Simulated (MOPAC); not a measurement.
# C4H5NS (4-methylthiazole): AM1

Aim: a structure relaxation of C4H5NS (4-methylthiazole). 

The results are computed with MOPAC 23.2.5.

4 further runs of the same task are left out: 1 that didn't finish, 3 set aside as unsound or not needed.

**What was measured.**

CRC Handbook of Chemistry and Physics quotes, for the gas at 298.15 K: heat of formation 26.7 kcal/mol.

The results are compared with them further down.

**1. The system as given**

C4H5NS has 11 atoms, charge 0, and is taken as a singlet. As SMILES, `Cc1cscn1`. All atoms were displaced at random from a relaxed shape. The run starts from this shape.

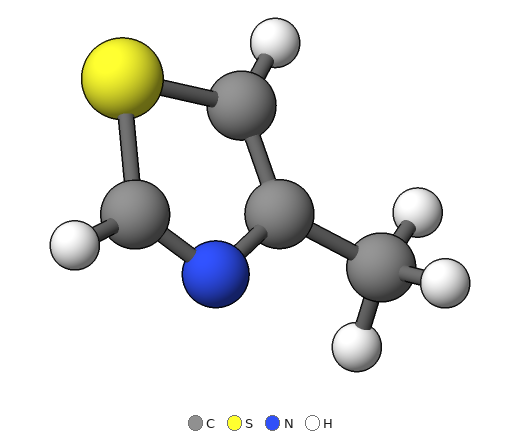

The structure, seen from a chosen angle (carbon grey, sulfur yellow, nitrogen blue, hydrogen white).

**2. A geometry optimisation at AM1**

mol.mop

```
AM1 PRECISE CYCLES=300 MULLIK DISP SINGLET GNORM=0.02 AUX(PRECISION=6) T=10M THREADS=1
optimise of C4H5NS

C     -0.161663    -0.673625     1.521908
C     -0.015289    -0.077290     0.151467
C      1.178557     0.139868    -0.511735
S      0.890444     0.845494    -2.054795
C     -0.802621     0.813600    -1.663876
N     -1.134135     0.319342    -0.546825
H      0.797493    -1.022234     1.900498
H     -0.866549    -1.489685     1.472385
H     -0.556245     0.092893     2.211217
H      2.179347    -0.099708    -0.193577
H     -1.529130     1.192140    -2.371256
```

Command:

```console
$ mopac mol.mop
```

mol.out:

```text
MOPAC v23.2.5
AM1 CALCULATION RESULTS
[...]
 *  GNORM      - EXIT WHEN GRADIENT NORM DROPS BELOW 0.020
[...]
           Empirical Formula: C4 H5 N S  =    11 atoms
      MOLECULAR POINT GROUP   :   Cs
[...]
 CYCLE:     1 TIME:   0.008 TIME LEFT: 10.00M  GRAD.:   168.480 HEAT:  37.06290
[...]
 CYCLE:    49 TIME:   0.008 TIME LEFT: 10.00M  GRAD.:     0.020 HEAT:  30.98334
[...]
     SCF FIELD WAS ACHIEVED
[...]
                              SUM =         30.98334 KCAL/MOL = FINAL HEAT OF FORMATION
          TOTAL ENERGY            =       -981.75995 EV
          ELECTRONIC ENERGY       =      -3576.42573 EV
          CORE-CORE REPULSION     =       2594.66578 EV
          COSMO AREA              =        128.10 SQUARE ANGSTROMS
          COSMO VOLUME            =        118.23 CUBIC ANGSTROMS
          GRADIENT NORM           =          0.01984          =       0.00598 PER ATOM
          IONIZATION POTENTIAL    =          9.356879 EV
          HOMO LUMO ENERGIES (EV) =         -9.357 -0.138
          NO. OF FILLED LEVELS    =         16
          MOLECULAR WEIGHT        =         99.1502         POINT GROUP:  Cs
[...]
                             CARTESIAN COORDINATES
   1    C       -0.133385958    -0.667637024     1.511684891
   2    C       -0.031340517    -0.071422709     0.160893969
   3    C        1.165443134     0.123544564    -0.523043806
   4    S        0.887341874     0.820384121    -2.019141915
   5    C       -0.796264460     0.841559155    -1.715856028
   6    N       -1.165509210     0.349443019    -0.541534836
   7    H        0.883802499    -0.931239753     1.890902531
   8    H       -0.759619974    -1.594436112     1.483383817
   9    H       -0.607969305     0.054334110     2.222635312
  10    H        2.151694416    -0.137023942    -0.147157971
  11    H       -1.527413998     1.230084392    -2.430071786
           Empirical Formula: C4 H5 N S  =    11 atoms
[...]
              NET ATOMIC CHARGES AND DIPOLE CONTRIBUTIONS
  ATOM NO.   TYPE          CHARGE      No. of ELECS.   s-Pop       p-Pop
    1          C          -0.148055        4.1481     1.20871     2.93935
    2          C          -0.077176        4.0772     1.23202     2.84516
    3          C          -0.460147        4.4601     1.26483     3.19531
    4          S           0.480582        5.5194     1.82347     3.69595
    5          C          -0.340591        4.3406     1.29562     3.04497
    6          N          -0.099784        5.0998     1.73051     3.36927
    7          H           0.081248        0.9188     0.91875
    8          H           0.096438        0.9036     0.90356
    9          H           0.096461        0.9035     0.90354
   10          H           0.180287        0.8197     0.81971
   11          H           0.190737        0.8093     0.80926
 DIPOLE           X         Y         Z       TOTAL
 POINT-CHG.     1.615     0.509    -1.472     2.244
 HYBRID         0.017    -0.393     0.873     0.958
 SUM            1.632     0.116    -0.599     1.742
[...]
 * JOB ENDED NORMALLY *
[...]
```

It took 0.24 s on 1 thread of Arm Neoverse N1, shared host.

Step by step:

```tsv
step	energy from the first frame kept (eV)	largest force (eV/Å)
0	0.0000	4.8597
2	-0.1493	1.9780
4	-0.2385	1.0957
6	-0.2464	0.5321
8	-0.2546	0.1800
10	-0.2575	0.2662
12	-0.2622	0.1017
14	-0.2630	0.0592
16	-0.2632	0.0552
18	-0.2633	0.0127
20	-0.2634	0.0038
22	-0.2634	0.0041
24	-0.2634	0.0042
26	-0.2634	0.0036
28	-0.2634	0.0032
30	-0.2634	0.0054
32	-0.2634	0.0143
34	-0.2635	0.0150
36	-0.2635	0.0080
38	-0.2636	0.0127
40	-0.2636	0.0131
42	-0.2636	0.0029
44	-0.2636	0.0030
46	-0.2636	0.0218
48	-0.2636	0.0005
```

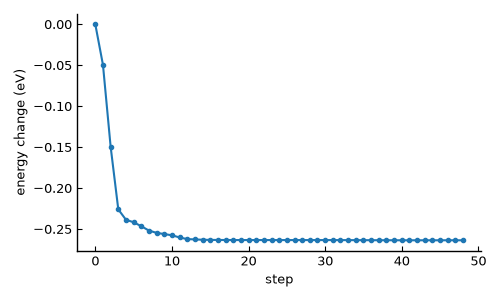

Energy along the run.

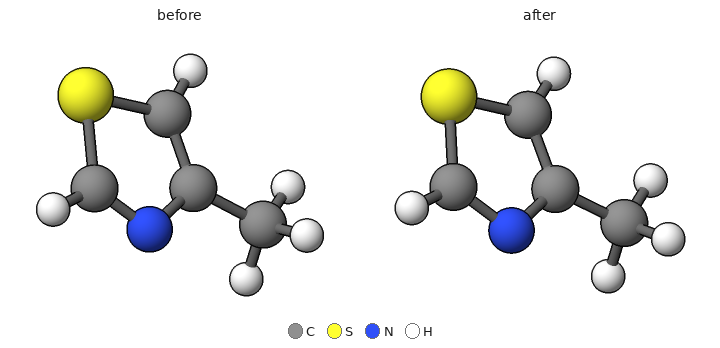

Before and after, at one scale.

After the run. Bond lengths: C1–C2 1.480 Å, C2–C3 1.392 Å, C3–S4 1.674 Å, S4–C5 1.711 Å, C2–N6 1.399 Å, C5–N6 1.326 Å, C1–H7 1.117 Å, C1–H8 1.119 Å, C1–H9 1.119 Å, C3–H10 1.087 Å, C5–H11 1.093 Å. Some angles: C1–C2–C3 124.3°, C1–C2–N6 121.6°, C3–C2–N6 114.1°, C2–C3–S4 110.8°, C3–S4–C5 90.6°, S4–C5–N6 115.2°, C2–N6–C5 109.3°, C2–C1–H7 110.0°, C2–C1–H8 110.4°, C2–C1–H9 110.4°.

**3. What came out**

At AM1:

| quantity | value |
| --- | --- |
| total energy at the end | -36.07901 Eh |
| dipole moment | 1.74 D |
| HOMO energy | -9.36 eV |
| LUMO energy | -0.14 eV |
| HOMO–LUMO gap | 9.22 eV |
| heat of formation | 31.0 kcal/mol |

What this shows: At the final geometry: Bond lengths: C1–C2 1.480 Å, C2–C3 1.392 Å, C3–S4 1.674 Å, S4–C5 1.711 Å, C2–N6 1.399 Å, C5–N6 1.326 Å, C1–H7 1.117 Å, C1–H8 1.119 Å, C1–H9 1.119 Å, C3–H10 1.087 Å, C5–H11 1.093 Å. Some angles: C1–C2–C3 124.3°, C1–C2–N6 121.6°, C3–C2–N6 114.1°, C2–C3–S4 110.8°, C3–S4–C5 90.6°, S4–C5–N6 115.2°, C2–N6–C5 109.3°, C2–C1–H7 110.0°, C2–C1–H8 110.4°, C2–C1–H9 110.4°. The optimisation took 48 steps and changed the energy by -0.264 eV. The measured heat of formation at 298 K is 26.7 kcal/mol (CRC Handbook of Chemistry and Physics); the method is off by +4.3 kcal/mol.
